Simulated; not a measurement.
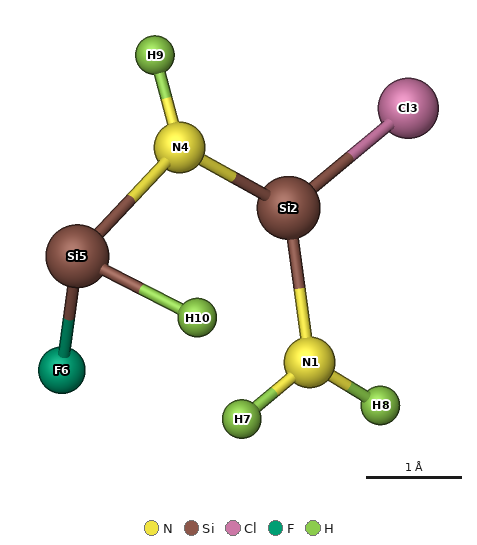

Fig. 1: The structure as given in the input (ball-and-stick view, seen at a tilt; atoms are numbered from 1 in the order of the input). Bond lengths as drawn: Cl–Si 2.01 Å, F–Si 1.69 Å, H–N 1.00 to 1.02 Å, H–Si 1.54 Å and N–Si 1.62 to 1.94 Å.

**Molecular dynamics, with input and output: Si2N2H4ClF (part 1 of 2)**

System: Si2N2H4ClF.
Method: RKS r2SCAN/6-31G*.

The geometry comes from this level: PBE0-D4/def2-TZVP. Figures and captions count atoms from 1; the log counts them from 0 in places.

**The program's output**
```
Functional definition: r2SCAN
  name "r2SCAN"
  cite "Furness, Kaplan, Ning, Perdew & Sun, J. Phys. Chem. Lett. 11, 8208 (2020) doi:10.1021/acs.jpclett.0c02405"
  cite "Furness, Kaplan, Ning, Perdew & Sun, J. Phys. Chem. Lett. 11, 9248 (2020) doi:10.1021/acs.jpclett.0c03077"
  parent r2scan
  parameter k0 = 0.174
  parameter k1 = 0.065
  parameter a1 = 4.9479
  exchange = r2scan_x(k0 = k0, k1 = k1, a1 = a1)
  correlation = r2scan_c
1295 factors; their error is unknown
mean field evaluation 1: about -34022.6651 eV, gradient 8.2e1 eV
mean field evaluation 2: about -33983.0346 eV, gradient 1.4e2 eV
mean field evaluation 4: about -34035.3675 eV, gradient 1.5e1 eV
mean field evaluation 8: about -34035.8280 eV, gradient 1.3e-1 eV
mean field evaluation 16: about -34035.7359 eV, gradient 1.2e-3 eV
mean field -34035.73586769 eV, -1250.7902228873 hartree, gradient 5.9e-5 eV, S^2 0.000000; 0 other end points of the search recorded, 0 dependent functions left out
the calculation of the forces begins
reference -34035.73587832 eV, -1250.7902232780 hartree; 36, 36 occupied and 74, 74 virtual orbitals, 1295 factors
md step     0: t =     0.00 fs  T =  1350.0 K  F+E_penalty+E_count = -34035.73586769 eV  E_kin = 1.745010 eV  (31 SCF iters)
these checks for a lower state are left out or cut short: starts, cluster_reference, orbital_swaps, neighbouring_geometries, increment
1295 factors; their error is unknown
mean field -34035.69232257 eV, -1250.7886226335 hartree, gradient 2.5e-5 eV, S^2 0.000000; 0 other end points of the search recorded, 0 dependent functions left out
[... from here on the field's lines of each further geometry are left out, up to the last ...]
md step     1: t =     0.50 fs  T =  1323.1 K  F+E_penalty+E_count = -34035.69232257 eV  E_kin = 1.710234 eV  (31 SCF iters)
md step     2: t =     1.00 fs  T =  1191.3 K  F+E_penalty+E_count = -34035.59609097 eV  E_kin = 1.539888 eV  (30 SCF iters)
md step     3: t =     1.50 fs  T =  1154.5 K  F+E_penalty+E_count = -34035.47572343 eV  E_kin = 1.492286 eV  (30 SCF iters)
md step     4: t =     2.00 fs  T =  1125.2 K  F+E_penalty+E_count = -34035.37088895 eV  E_kin = 1.454431 eV  (31 SCF iters)
md step     5: t =     2.50 fs  T =   999.7 K  F+E_penalty+E_count = -34035.31643794 eV  E_kin = 1.292272 eV  (30 SCF iters)
md step     6: t =     3.00 fs  T =   988.0 K  F+E_penalty+E_count = -34035.30638348 eV  E_kin = 1.277030 eV  (30 SCF iters)
md step     7: t =     3.50 fs  T =   963.5 K  F+E_penalty+E_count = -34035.30494603 eV  E_kin = 1.245449 eV  (30 SCF iters)
md step     8: t =     4.00 fs  T =   938.6 K  F+E_penalty+E_count = -34035.28880963 eV  E_kin = 1.213280 eV  (30 SCF iters)
md step     9: t =     4.50 fs  T =   940.0 K  F+E_penalty+E_count = -34035.25259338 eV  E_kin = 1.215033 eV  (32 SCF iters)
md step    10: t =     5.00 fs  T =   919.1 K  F+E_penalty+E_count = -34035.20991810 eV  E_kin = 1.188049 eV  (31 SCF iters)
md step    11: t =     5.50 fs  T =   894.8 K  F+E_penalty+E_count = -34035.16755150 eV  E_kin = 1.156622 eV  (31 SCF iters)
md step    12: t =     6.00 fs  T =   913.9 K  F+E_penalty+E_count = -34035.11604264 eV  E_kin = 1.181315 eV  (32 SCF iters)
md step    13: t =     6.50 fs  T =   818.7 K  F+E_penalty+E_count = -34035.05532225 eV  E_kin = 1.058221 eV  (31 SCF iters)
md step    14: t =     7.00 fs  T =   746.4 K  F+E_penalty+E_count = -34035.00378398 eV  E_kin = 0.964761 eV  (33 SCF iters)
md step    15: t =     7.50 fs  T =   760.2 K  F+E_penalty+E_count = -34034.98434741 eV  E_kin = 0.982590 eV  (32 SCF iters)
md step    16: t =     8.00 fs  T =   804.8 K  F+E_penalty+E_count = -34035.02346048 eV  E_kin = 1.040248 eV  (33 SCF iters)
md step    17: t =     8.50 fs  T =   878.1 K  F+E_penalty+E_count = -34035.10535179 eV  E_kin = 1.134996 eV  (31 SCF iters)
md step    18: t =     9.00 fs  T =   927.0 K  F+E_penalty+E_count = -34035.17480393 eV  E_kin = 1.198191 eV  (33 SCF iters)
md step    19: t =     9.50 fs  T =   847.4 K  F+E_penalty+E_count = -34035.17828917 eV  E_kin = 1.095322 eV  (32 SCF iters)
the calculation of the forces begins
reference -34035.11229153 eV, -1250.7673068859 hartree; 36, 36 occupied and 74, 74 virtual orbitals, 1295 factors
1295 factors; their error is unknown
mean field evaluation 192: about -34035.2067 eV, gradient 1.5e-1 eV
mean field -34035.11228089 eV, -1250.7673064950 hartree, gradient 1.7e-5 eV, S^2 0.000000; 1 other end points of the search recorded, 0 dependent functions left out
the calculation of the forces begins
reference -34035.11229153 eV, -1250.7673068859 hartree; 36, 36 occupied and 74, 74 virtual orbitals, 1295 factors
md step    20: t =    10.00 fs  T =   749.1 K  F+E_penalty+E_count = -34035.11228089 eV  E_kin = 0.968276 eV  (32 SCF iters)
```

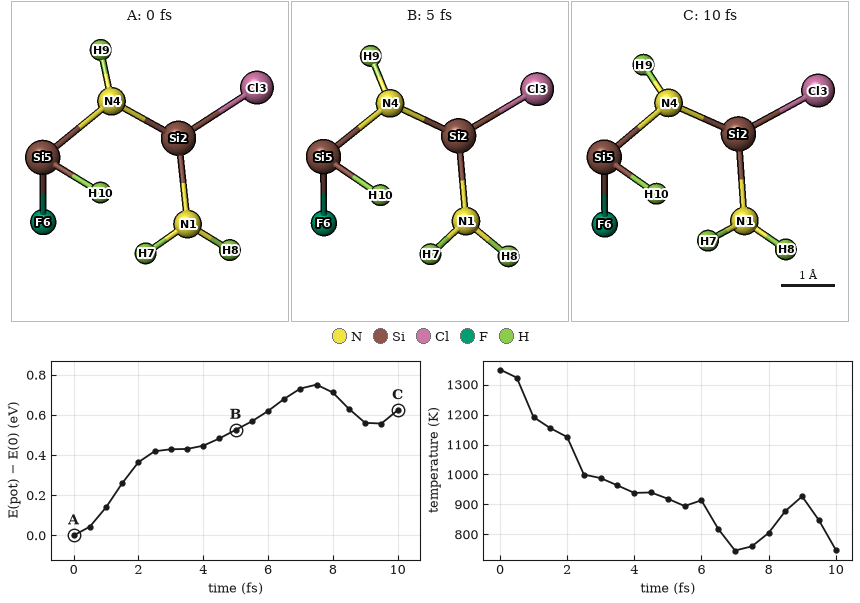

Fig. 2: Frames of the molecular dynamics (ball-and-stick, seen at a tilt) above the curves, on which the letters mark them. The trajectory kept here has 21 frames over 10 fs. The temperature starts at 1350 K, ranges from 746 to 1350 K and averages 842 K over the second half. The potential energy ends 0.624 eV above its first value. After an unweighted best fit of the last frame on the first, the root-mean-square displacement is 0.20 Å, and H9 has moved furthest (0.37 Å).

```
Total energy: -34035.11229153 eV, -1250.7673068859 hartree
Atom 0 at    -1.119505    -0.506604     0.767220 Å, force     1.767912     0.644973    -1.706317 eV/Å
Atom 1 at     0.481348    -0.866540     0.462060 Å, force    -1.536212     0.668200    -0.168449 eV/Å
Atom 2 at     1.004257    -2.413082     1.527289 Å, force     0.878644    -1.713737     1.034996 eV/Å
Atom 3 at     1.235083     0.018069    -0.677551 Å, force     1.217432    -1.183816    -1.067679 eV/Å
Atom 4 at     0.533591     1.546675    -1.432385 Å, force    -0.711632     0.787105    -0.989051 eV/Å
Atom 5 at    -1.055019     0.945177    -1.557985 Å, force     0.136006     0.087378    -0.079731 eV/Å
Atom 6 at    -1.283111     0.387153     0.340575 Å, force    -0.732580     0.613009    -0.980582 eV/Å
Atom 7 at    -1.588409    -0.560271     1.601127 Å, force    -1.347392    -0.628893     2.704575 eV/Å
Atom 8 at     1.706144    -0.560774    -1.392825 Å, force     0.211277     0.581054     0.610249 eV/Å
Atom 9 at     0.224844     2.252561    -0.136930 Å, force     0.116545     0.144727     0.641990 eV/Å
Dipole moment:     0.002926    -0.925189     0.937563 e Å
```

**Trajectory as extended XYZ (Å, eV, eV/Å), 21 frames, from step=0 to step=20**
```
10
Properties=species:S:1:pos:R:3:forces:R:3 step=0 time_fs=0.0 energy=-34035.73587 temperature=1350.0
N    -1.1502   -0.4550    0.8372   -0.2391   0.1100   0.0640
Si    0.4080   -0.8417    0.4788    0.0738  -0.1442   0.0739
Cl    1.0666   -2.4619    1.4751    0.1405  -0.4536   0.2789
N     1.2655    0.0073   -0.5966    0.1873   0.3303  -0.3120
Si    0.5119    1.5945   -1.4073   -0.0485   0.1781  -0.0559
F    -1.0195    0.9026   -1.6028   -0.1112  -0.1147   0.0554
H    -1.6103    0.2259    0.2411   -0.0840   0.1793  -0.2430
H    -1.7068   -0.8858    1.5536   -0.1937  -0.0887   0.1978
H     2.1501   -0.3186   -0.9526    0.2502  -0.0854  -0.1012
H     0.1677    2.1815   -0.0234    0.0247   0.0890   0.0422
10
Properties=species:S:1:pos:R:3:forces:R:3 step=1 time_fs=0.5 energy=-34035.69232 temperature=1323.1
N    -1.1473   -0.4592    0.8321    0.2801  -0.0415   0.0512
Si    0.4121   -0.8418    0.4790   -0.0694  -0.1862   0.1337
Cl    1.0623   -2.4595    1.4779    0.1690  -0.5001   0.3014
N     1.2600    0.0090   -0.5977    1.3090  -0.0385  -0.8586
Si    0.5149    1.5915   -1.4083   -0.1685   0.2224  -0.0393
F    -1.0197    0.9046   -1.6020   -0.0702  -0.0895   0.0110
H    -1.6058    0.2300    0.2752   -0.3189   0.7430  -0.7963
H    -1.7082   -0.8562    1.5438   -0.4925  -0.4984   0.8122
H     2.1455   -0.3482   -0.9947   -0.7025   0.3066   0.3576
H     0.1619    2.1805   -0.0246    0.0639   0.0822   0.0271
10
Properties=species:S:1:pos:R:3:forces:R:3 step=2 time_fs=1.0 energy=-34035.59609 temperature=1191.3
N    -1.1441   -0.4638    0.8270    0.7305  -0.1425  -0.0740
Si    0.4162   -0.8420    0.4791   -0.2021  -0.2155   0.1878
Cl    1.0581   -2.4568    1.4804    0.2026  -0.5534   0.3267
N     1.2546    0.0113   -0.5987    2.1697  -0.3730  -1.3563
Si    0.5179    1.5886   -1.4093   -0.2875   0.2687  -0.0227
F    -1.0205    0.9065   -1.6009   -0.0299  -0.0643  -0.0284
H    -1.6016    0.2350    0.3051   -0.4828   1.2366  -1.2527
H    -1.7107   -0.8257    1.5344   -0.7980  -0.8851   1.4336
H     2.1384   -0.3752   -1.0348   -1.4007   0.6491   0.7746
H     0.1579    2.1786   -0.0252    0.0980   0.0793   0.0114
10
Properties=species:S:1:pos:R:3:forces:R:3 step=3 time_fs=1.5 energy=-34035.47572 temperature=1154.5
N    -1.1407   -0.4684    0.8218    1.0852  -0.2206  -0.2460
Si    0.4203   -0.8425    0.4795   -0.3162  -0.2150   0.2182
Cl    1.0542   -2.4537    1.4826    0.2431  -0.6213   0.3599
N     1.2496    0.0135   -0.6000    2.7620  -0.6597  -1.7548
Si    0.5211    1.5858   -1.4105   -0.4064   0.3184   0.0026
F    -1.0213    0.9083   -1.5995    0.0132  -0.0372  -0.0603
H    -1.5950    0.2427    0.3319   -0.5874   1.6386  -1.6036
H    -1.7120   -0.7963    1.5274   -1.0780  -1.1997   1.9911
H     2.1275   -0.4007   -1.0710   -1.8460   0.9255   1.1091
H     0.1557    2.1771   -0.0245    0.1304   0.0711  -0.0162
10
Properties=species:S:1:pos:R:3:forces:R:3 step=4 time_fs=2.0 energy=-34035.37089 temperature=1125.2
N    -1.1369   -0.4732    0.8170    1.0788  -0.1305  -0.4187
Si    0.4248   -0.8431    0.4798   -0.4181  -0.1839   0.2270
Cl    1.0503   -2.4502    1.4848    0.2906  -0.7032   0.4007
N     1.2454    0.0156   -0.6023    3.1451  -0.9049  -2.0558
Si    0.5240    1.5829   -1.4117   -0.5219   0.3786   0.0373
F    -1.0225    0.9098   -1.5981    0.0560  -0.0088  -0.0850
H    -1.5897    0.2561    0.3554   -0.5007   1.7386  -1.7309
H    -1.7142   -0.7688    1.5248   -1.1918  -1.3805   2.3212
H     2.1125   -0.4248   -1.1043   -2.1026   1.1463   1.3662
H     0.1539    2.1780   -0.0229    0.1646   0.0484  -0.0620
10
Properties=species:S:1:pos:R:3:forces:R:3 step=5 time_fs=2.5 energy=-34035.31644 temperature=999.7
N    -1.1328   -0.4774    0.8123    0.5151   0.1564  -0.3888
Si    0.4293   -0.8437    0.4798   -0.5046  -0.1380   0.2285
Cl    1.0466   -2.4467    1.4870    0.3396  -0.7862   0.4413
N     1.2417    0.0179   -0.6052    3.3571  -1.1030  -2.2632
Si    0.5265    1.5798   -1.4132   -0.6219   0.4450   0.0604
F    -1.0237    0.9114   -1.5968    0.0841   0.0132  -0.1097
H    -1.5862    0.2756    0.3731   -0.1983   1.4388  -1.6131
H    -1.7199   -0.7448    1.5295   -0.9677  -1.3589   2.1971
H     2.0932   -0.4454   -1.1344   -2.2025   1.3058   1.5452
H     0.1509    2.1803   -0.0231    0.1991   0.0268  -0.0977
10
Properties=species:S:1:pos:R:3:forces:R:3 step=6 time_fs=3.0 energy=-34035.30638 temperature=988.0
N    -1.1283   -0.4812    0.8080   -0.4675   0.5877  -0.0971
Si    0.4338   -0.8444    0.4795   -0.5775  -0.0857   0.2306
Cl    1.0431   -2.4435    1.4891    0.3886  -0.8669   0.4798
N     1.2382    0.0200   -0.6088    3.4116  -1.2364  -2.3649
Si    0.5289    1.5768   -1.4148   -0.7208   0.5106   0.0833
F    -1.0255    0.9131   -1.5952    0.1116   0.0349  -0.1326
H    -1.5826    0.3005    0.3860    0.2191   0.8507  -1.3458
H    -1.7280   -0.7260    1.5411   -0.4511  -1.1926   1.6581
H     2.0690   -0.4621   -1.1586   -2.1482   1.3920   1.6215
H     0.1475    2.1831   -0.0240    0.2344   0.0056  -0.1330
10
Properties=species:S:1:pos:R:3:forces:R:3 step=7 time_fs=3.5 energy=-34035.30495 temperature=963.5
N    -1.1239   -0.4848    0.8038   -1.5577   1.0972   0.3268
Si    0.4385   -0.8455    0.4791   -0.6523  -0.0148   0.2289
Cl    1.0399   -2.4406    1.4914    0.4391  -0.9509   0.5207
N     1.2352    0.0216   -0.6128    3.3285  -1.3150  -2.3622
Si    0.5307    1.5738   -1.4165   -0.8105   0.5732   0.1008
F    -1.0280    0.9147   -1.5933    0.1403   0.0592  -0.1477
H    -1.5787    0.3273    0.3940    0.6451   0.1455  -1.0409
H    -1.7375   -0.7107    1.5566    0.1708  -0.9899   0.9430
H     2.0400   -0.4765   -1.1777   -1.9666   1.4136   1.5992
H     0.1461    2.1870   -0.0248    0.2632  -0.0181  -0.1686
```

The run behind this (10 atoms in its input) took 24 s (wall time) on 4 threads of Intel Xeon 6975P-C. Command: `dft run in.yaml --threads 4 --pin off --events-out ev --progress --plain --max-ram 10444MiB`. The host was shared, so the time is rough. The program was a development build.
